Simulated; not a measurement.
## Ca₂As: single-point calculation

System: Ca₂As (I4/mmm, 6 atoms in the cell).
Method: DFT PBE, scalar-relativistic, plane waves, PAW, no spin polarisation.

The structure derives from an entry of the Crystallography Open Database. Figures and captions count atoms from 1; the log counts them from 0 in places.

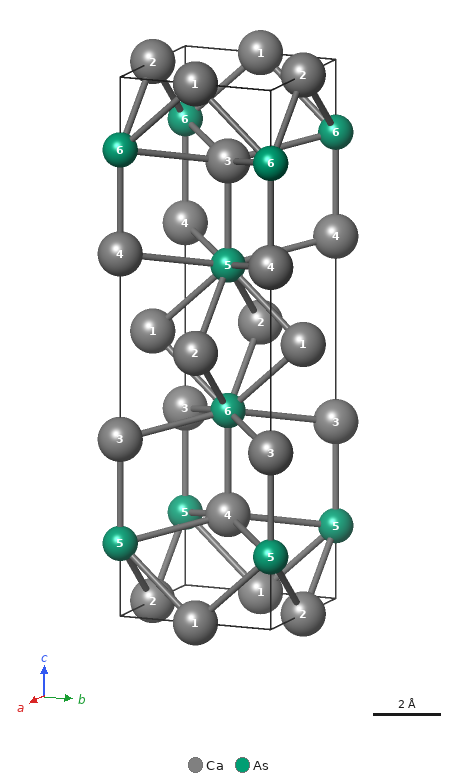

The structure as given in the input (ball-and-stick view of the cell 2 times as large as that of the calculation, set on its symmetry axes, seen slightly off an axis; atoms are numbered from 1 in the order of the input).

Input
```yaml
crystal:
  lattice:
    - [0.0, -4.9201091753, 0.0]
    - [4.9201091753, 0.0, 0.0]
    - [-2.4600545877, 2.4600545877, 8.2674836682]
  atoms:
    - { symbol: Ca, position: [0.5, 0.0, 0.0] }
    - { symbol: Ca, position: [0.0, 0.5, 0.0] }
    - { symbol: Ca, position: [0.328, 0.328, 0.656] }
    - { symbol: Ca, position: [0.672, 0.672, 0.344] }
    - { symbol: As, position: [0.135, 0.135, 0.27] }
    - { symbol: As, position: [0.865, 0.865, 0.73] }
basis:
  ecutwfc: 420
  fft_grid_basis: typed
kpoints:
  mp_grid: { grid: [8, 8, 8] }
hamiltonian:
  xc: pbe
  pseudopotentials: { kind: paw }
scf:
  occupations: { method: gaussian, width: 0.05 }
output:
  forces: true
  stress: true
  eigenvalues: true
  bader: true
  write_density: true
  volumetric_format: npy
  elf: true
```

Launched with:
```bash
dft run input.yaml --threads 2 --pin off --max-ram 4096MiB --backend cpu --events-out ev --progress --plain --runs-dir out
```

Output
```
Engine: dft, aarch64-unknown-linux-gnu
Pseudopotentials: kind: paw
Pseudopotential: Ca, paw, valence charge 10, recommended cutoff 420 eV (normal), Ca.paw
Pseudopotential: As, paw, valence charge 15, recommended cutoff 420 eV (normal), As.paw
Functional definition: PBE
  parameter kappa = 0.804
  parameter beta = 0.06672455060314922
  exchange = pbe_x(kappa = kappa, mu = beta*pi^2/3)
  correlation = pbe_c(beta = beta)
Crystal: 6 atoms, lattice volume = 200.135 Å³
Basis set: ecut = 420 eV, 3895 PW (Γ), exchange–correlation on 72×72×120 points (8 copies of the dense FFT grid, shifted against one another)
Bands: 42, of which v1, the nominal top of the filled ones, is band 35 counted from 1 (34 counted from 0)
Symmetry: 16 space group operations
Space group: I4/mmm (ITA 139), of the structure as read, at distance tolerance 5.8e-5 Å
k-points: 59 of 512
Non-local potential: Ca, projectors of the file, l = 0: 3, l = 1: 2, l = 2: 2
Non-local potential: As, projectors of the file, l = 0: 2, l = 1: 2, l = 2: 3, l = 3: 1
PAW form: soft (Blöchl's): semilocal exchange-correlation on the pseudo side does not see the compensation charge
PAW one-centre angular grid: Ca, 110 points (default); XC on 64 Gauss nodes
PAW one-centre angular grid: As, 590 points (default); XC on 64 Gauss nodes
Initial density: superposition of atomic densities (neutral atoms: chi_scale 0, normalization atom), corrected by the library's trained network
Initial wavefunctions: pseudopotential atomic-orbital guess
Functional: x = pbe(κ = 0.804, μ = 0.2195149727645171), c = pbe(β = 0.06672455060314922)
SCF iter   1: F=—  HF=-16984.713992 eV  |F-HF|=—  |Δ(HF+E_count)|=         —  Δρ=1.74e-3  dr2=3.05e-2  ethr=1.77e-3  ⟨swp⟩=11.8  Hψ=12250  notcnv=0
preconditioner: auto → Resta (q_TF=auto, 2.290 Å⁻¹)  ε∞=5.6  [insulator: Δε(μ)=0.174 eV  Ē_g=5.203 eV  σ=0.050 eV  W_gap=0.98  n_scr=42 (ndim 8)  ℏωp=11.1 eV  f_vac=0.003  D(μ)=0.02/eV (n_scr^D=0)  ε∞_Penn≈5.6]
SCF iter   2: F=—  HF=-16984.712599 eV  |F-HF|=—  |Δ(HF+E_count)|=   1.39e-3  Δρ=8.76e-4  dr2=3.29e-3  ethr=4.36e-5  ⟨swp⟩=2.2  Hψ=3575  notcnv=0  defer=55
SCF iter   3: F=—  HF=-16984.712606 eV  |F-HF|=—  |Δ(HF+E_count)|=   6.14e-6  Δρ=3.90e-4  dr2=6.47e-4  ethr=4.70e-6  ⟨swp⟩=2.0  Hψ=2730  notcnv=0  defer=55
SCF iter   4: F=—  HF=-16984.712649 eV  |F-HF|=—  |Δ(HF+E_count)|=   4.32e-5  Δρ=1.07e-4  dr2=4.54e-5  ethr=9.24e-7  ⟨swp⟩=2.0  Hψ=4183  notcnv=0  defer=55
SCF iter   5: F=—  HF=-16984.712698 eV  |F-HF|=—  |Δ(HF+E_count)|=   4.95e-5  Δρ=4.75e-5  dr2=5.40e-6  ethr=6.49e-8  ⟨swp⟩=2.0  Hψ=4183  notcnv=0  defer=55
SCF iter   6: F=—  HF=-16984.712700 eV  |F-HF|=—  |Δ(HF+E_count)|=   1.34e-6  Δρ=1.02e-5  dr2=4.41e-7  ethr=7.71e-9  ⟨swp⟩=2.0  Hψ=2801  notcnv=0  defer=56
SCF iter   7: F=-16984.712700 eV  HF=-16984.712700 eV  |F-HF|=2.57e-9  |Δ(HF+E_count)|=   1.10e-7  Δρ=3.61e-6  dr2=4.68e-8  ethr=1.43e-10  ⟨swp⟩=10.9  Hψ=10674  notcnv=0
SCF 1 converged in 7 iterations: F = -16984.712700 eV  dr2 = 4.68e-8
  greatest PAW one-centre occupation: 0.999 electrons in one spin orbital (limit 2), on the As atom at site 5 (counted from 0), in its partial waves of l = 2
```

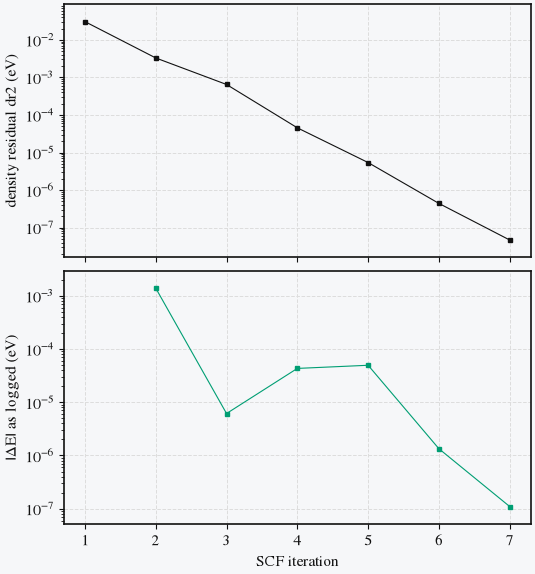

Convergence of the self-consistent field: density residual dr2 and size of the energy change against the SCF iteration. The residual falls at every step.

```
SCF converged after 7 iterations
Free energy (F): -16984.712700 eV
Harris-Foulkes:  -16984.712700 eV  (|F-HF|=2.57e-9)
Internal energy: -16984.712682 eV  (E = F + TS)
E sigma→0 (E₀):  -16984.712691 eV
Entropy (-TS):   -0.000017 eV (-0.003 meV/atom)
Fermi energy:    6.188662 eV
--- Per-component energies (eV) ---
  E_band       = -1206.289833
  E_kinetic    = 1306.211153
  E_local      = -7420.303182  (includes V_loc(G=0)·N_el)
  E_nonlocal   = -1087.385554
  E_hartree    = 3313.955726
  E_xc         = -702.973574
  E_vxc        = -837.379926  (∫ρ·V_xc dr)
  E_paw        = -7104.193116  (= ΣΔE_a)
  E_vpaw       = 204.658840  (= ΣTr[D̂ρ^β])
  E_aug_tail   = -0.000009  (compensation charges beyond the density's cutoff)
  E_ewald      = -5290.024126
  E_smearing   = -0.000017  (= −TS)
  E_closure    = -0.000000  (closes the sum)
  Σ components = -16984.712700   (vs F -16984.712700, Δ=0.00e0)
--- Forces (eV/Å), atoms counted from 1 ---
  atom   1  Ca     0.00000000     0.00000000     0.00000000
  atom   2  Ca    -0.00000000     0.00000000     0.00000000
  atom   3  Ca     0.00000000    -0.00000000    -0.48620682
  atom   4  Ca    -0.00000000     0.00000000     0.48620682
  atom   5  As     0.00000000    -0.00000000    -0.17197033
  atom   6  As    -0.00000000     0.00000000     0.17197033
  max |Σ_I F_I| component: 2.78e-17 eV/Å
--- Stress (GPa, compression-positive) ---
       -5.039296      -0.000000      -0.000000
       -0.000000      -5.039296       0.000000
       -0.000000       0.000000      -4.982735
  P = ⅓ Tr σ = -5.0204 GPa (-50.204 kbar)
--- Band table (eV; the first three rows and the last of 59) ---
  k-point 0: bands = ["-35.9094", "-35.9073", "-35.3355", "-35.2951", "-28.5474", "-28.5474", "-28.5470", "-28.5469", "-28.5311", "-28.5311", "-28.5311", "-28.5311", "-28.5262", "-28.5260", "-16.9024", "-16.9024", "-16.8921", "-16.8921", "-16.8542", "-16.8475", "-16.4243", "-16.4243", "-16.3498", "-16.3008", "-16.2230", "-16.2230", "-3.7246", "-3.3925", "2.9546", "4.5831", "4.7917", "4.7917", "5.0757", "5.1361", "5.1361", "7.1684", "7.2474", "7.4368", "7.4549", "7.5021", "7.7132", "7.8228"]
  k-point 1: bands = ["-35.9093", "-35.9073", "-35.3355", "-35.2951", "-28.5474", "-28.5474", "-28.5470", "-28.5469", "-28.5311", "-28.5311", "-28.5311", "-28.5311", "-28.5262", "-28.5260", "-16.9027", "-16.9027", "-16.8918", "-16.8918", "-16.8554", "-16.8462", "-16.4243", "-16.4243", "-16.3499", "-16.3008", "-16.2230", "-16.2230", "-3.7132", "-3.4056", "2.9838", "4.4704", "4.8004", "4.8004", "5.1224", "5.1224", "5.1816", "6.9923", "7.0587", "7.5008", "7.5083", "7.5817", "7.8590", "7.8590"]
  k-point 2: bands = ["-35.9093", "-35.9073", "-35.3355", "-35.2951", "-28.5474", "-28.5474", "-28.5470", "-28.5469", "-28.5312", "-28.5312", "-28.5311", "-28.5311", "-28.5262", "-28.5260", "-16.9032", "-16.9032", "-16.8912", "-16.8912", "-16.8576", "-16.8439", "-16.4243", "-16.4243", "-16.3502", "-16.3008", "-16.2230", "-16.2230", "-3.6806", "-3.4421", "3.0581", "4.3020", "4.8248", "4.8248", "5.0862", "5.0862", "5.2797", "6.8066", "6.9191", "7.5239", "7.5436", "7.8139", "7.9574", "7.9574"]
  k-point 58: bands = ["-35.9080", "-35.9080", "-35.3150", "-35.3150", "-28.5474", "-28.5474", "-28.5469", "-28.5469", "-28.5311", "-28.5311", "-28.5311", "-28.5311", "-28.5262", "-28.5260", "-16.9106", "-16.9106", "-16.8946", "-16.8946", "-16.8549", "-16.8466", "-16.4714", "-16.4362", "-16.3239", "-16.3239", "-16.2138", "-16.1930", "-3.3678", "-3.3435", "3.5469", "3.5469", "4.1982", "4.1982", "4.2063", "4.6284", "5.9951", "6.2738", "6.9373", "6.9373", "8.1344", "8.1344", "8.6637", "8.8546"]
--- Bader charges: 6 sites ---
  site symbol  charge [e]  shift [e] shared [e]
     0     Ca      1.1635     0.0000     0.8769
     1     Ca      1.1635     0.0000     0.8769
     2     Ca      1.3371     0.0000     1.2192
     3     Ca      1.3371     0.0000     1.2192
     4     As     -2.0960     0.0000    -2.0961
     5     As     -2.0959     0.0000    -2.0960
  maxima off the nuclei: 1, with 0.8094 electrons
  on the straight line to a nucleus their density falls by 3.8e-2 of itself; PAW files or a low cutoff
  can make one that falls by little (a run on other files and one at a higher cutoff tell): if they did, read the shared
  charge, to which what the maxima have on the atom's side is counted
  estimated error of the sums over rays = 5.6e-4 e
```

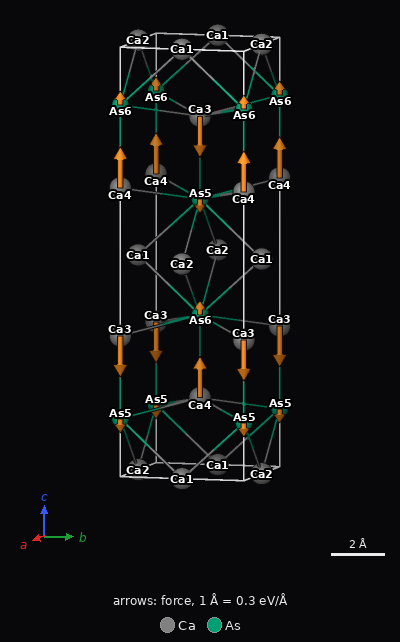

Forces on the atoms as orange arrows (ball-and-stick view of the cell 2 times as large as that of the calculation, set on its symmetry axes, seen slightly off an axis; atoms are numbered from 1 in the order of the input). The largest act on Ca3, Ca4 (0.49 eV/Å); As5, As6 (0.17 eV/Å). The geometry is not a stationary point of this energy.

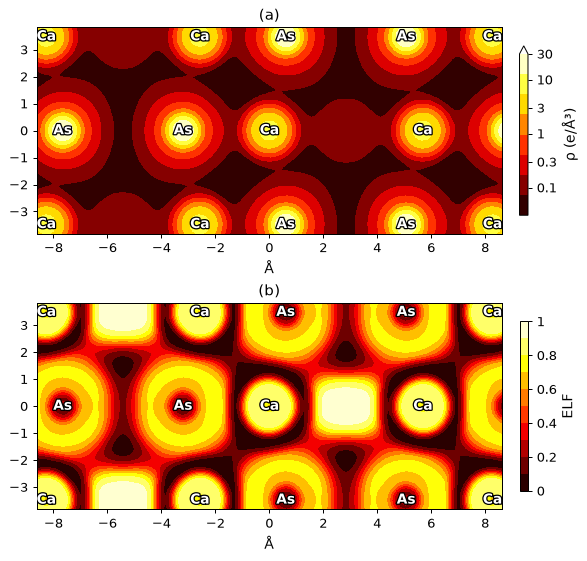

(a) valence pseudo-density; (b) electron localisation function on the (11̄0) plane of the conventional cell. The section cuts through Ca and As sites. Ca–As (3.19 Å): ρ at the midpoint is about 0.15 e/Å³, with its minimum of 0.12 e/Å³ about 1.4 Å from Ca; the ELF peaks at about 0.80 in the valence shell of As, 1.3 Å from its nucleus, and drops to about 0.10 between the two atoms, which marks a contact without a shared pair. Ca–As (3.53 Å): ρ is about 0.09 e/Å³ halfway, with its minimum of 0.07 e/Å³ about 1.5 Å from Ca; the ELF peaks at about 0.75 in the valence shell of As, 1.3 Å from its nucleus, and drops to about 0.05 between the two atoms, as expected for ionic bonding with no shared pair. Away from the nuclei the density in this plane falls to 0.03 e/Å³ at its lowest.The strong features right at Ca lie inside the PAW spheres (semicore, d or f shells) and say nothing about bonding. Core electrons are frozen (PAW), so the fields are smoothed inside the atomic spheres.

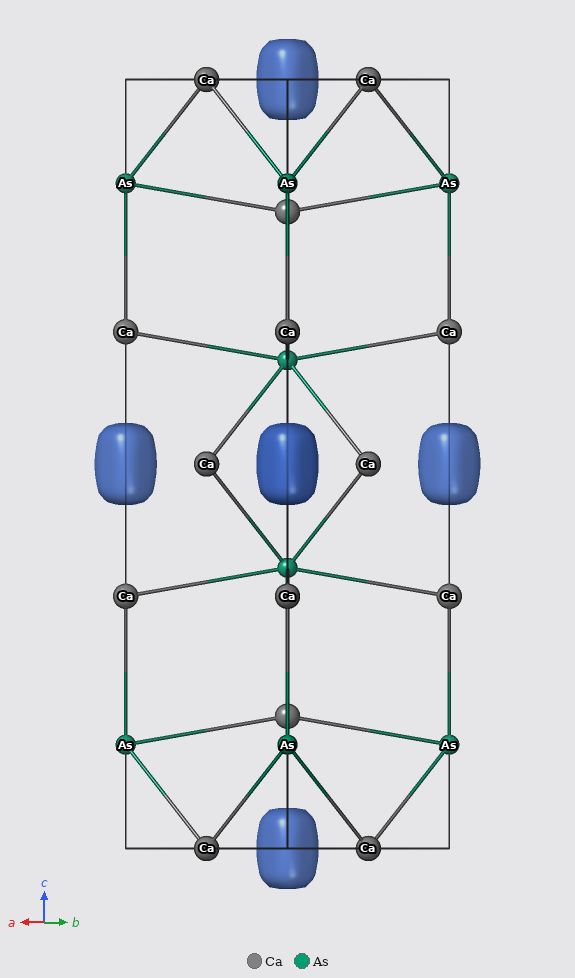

Isosurface of the electron localisation function at 0.9 (blue), seen along [110]. Only the valence region is drawn (cores and ρ < 0.01 e/Å³ removed). Sticks mark near contacts. The outline is the cell set on symmetry axes. Values along the shortest contacts: Ca–As (3.19 Å): the ELF peaks at about 0.80 in the valence shell of As, 1.3 Å from its nucleus, and drops to about 0.10 between the two atoms (ionic bonding with no shared pair).

Results in brief

| quantity | value |
| --- | --- |
| outcome | converged |
| space group (tolerance 0.01 Å) | I4/mmm (139) |
| electrons treated | 70 |
| free energy | −16984.7127 eV |
| Fermi energy | 6.189 eV |
| gap on the k-point mesh | 0.19 eV |
| pressure | −5.02 GPa |
| largest force (length of the vector) | 0.486 eV/Å |
| hardware | 2 threads of Arm Neoverse N1, 98 GiB of memory available, shared host |
| wall time | 51 s (CPU time 1.7 min) |
| peak memory | 0.63 GiB |

Remarks

The cell is under a tension of 5.0 GPa at this level, so it is not at its equilibrium volume.
